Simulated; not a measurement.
# MnCuO2: the cost of one run

Program: an electronic-structure code. Level of theory: DFT PBEsol without U, plane waves, PAW. These are calculated values, not measurements.

A COD entry behind a cell of this session may itself be a prediction, so a difference from it is no test against experiment.

### 1 Starting point

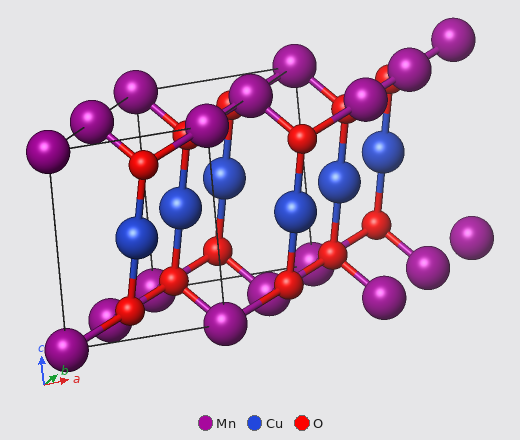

The starting structure, seen slightly off an axis (manganese purple, copper blue, oxygen red). 2×1×1 cells are drawn. Atoms on the faces are drawn again on the opposite ones.

As a file:

```cif
data_structure
_symmetry_space_group_name_H-M 'P 1'
_symmetry_Int_Tables_number 1
_cell_length_a 5.5300
_cell_length_b 6.2369
_cell_length_c 5.8980
_cell_angle_alpha 102.915
_cell_angle_beta 104.600
_cell_angle_gamma 27.543
_cell_volume 91.03
loop_
_atom_site_label
_atom_site_type_symbol
_atom_site_fract_x
_atom_site_fract_y
_atom_site_fract_z
_atom_site_occupancy
Mn1 Mn 0.00000 0.00000 0.00000 1
Cu1 Cu 0.50000 0.00000 0.50000 1
O1 O 0.41600 0.00000 0.14300 1
O2 O 0.58400 0.00000 0.85700 1
Mn2 Mn 0.00000 0.50000 0.00000 1
Cu2 Cu 0.50000 0.50000 0.50000 1
O3 O 0.41600 0.50000 0.14300 1
O4 O 0.58400 0.50000 0.85700 1
```

Magnetic order typed: antiferromagnetic, doubled cell 1/2 1/2 0.

### 2 From atoms, symmetry kept, no search

Contents of input.yaml:

```yaml
crystal:
  lattice:
    - [5.5300005, 0.0, 0.0]
    - [5.5300005, 2.88400026, 0.0]
    - [-1.48671013, 0.0, 5.70755052]
  atoms:
    - { symbol: Mn, position: [0.0, 0.0, 0.0], spin: 5.0 }
    - { symbol: Cu, position: [0.5, 0.0, 0.5], spin: 1.0 }
    - { symbol: O, position: [0.416, 0.0, 0.143] }
    - { symbol: O, position: [0.584, 0.0, 0.857] }
    - { symbol: Mn, position: [0.0, 0.5, 0.0], spin: -5.0 }
    - { symbol: Cu, position: [0.5, 0.5, 0.5], spin: -1.0 }
    - { symbol: O, position: [0.416, 0.5, 0.143] }
    - { symbol: O, position: [0.584, 0.5, 0.857] }
basis:
  ecutwfc: 420
  ecutrho_ratio: 4
kpoints:
  mp_grid: { grid: [7, 7, 4] }
hamiltonian:
  xc: pbesol
scf:
  occupations: { method: gaussian, width: 0.05 }
  lower_state_search: "off"
  max_iter: 150
output:
  forces: true
  stress: true
  eigenvalues: true
  populations: true
  hubbard:
    sites:
      - { site: 0, l: d }
      - { site: 1, l: d }
      - { site: 4, l: d }
      - { site: 5, l: d }
magnetization:
  spin_polarized: true
```

Run with:

```sh
dft run input.yaml --threads 4 --pin off --max-ram 6144MiB --backend cpu --events-out ev --progress --plain --runs-dir out
```

Q: Estimate wall time and peak memory on 4 threads of Intel Xeon Platinum 8488C (Sapphire Rapids), shared host.

About 9.1 s, with a peak of 0.79 GiB.
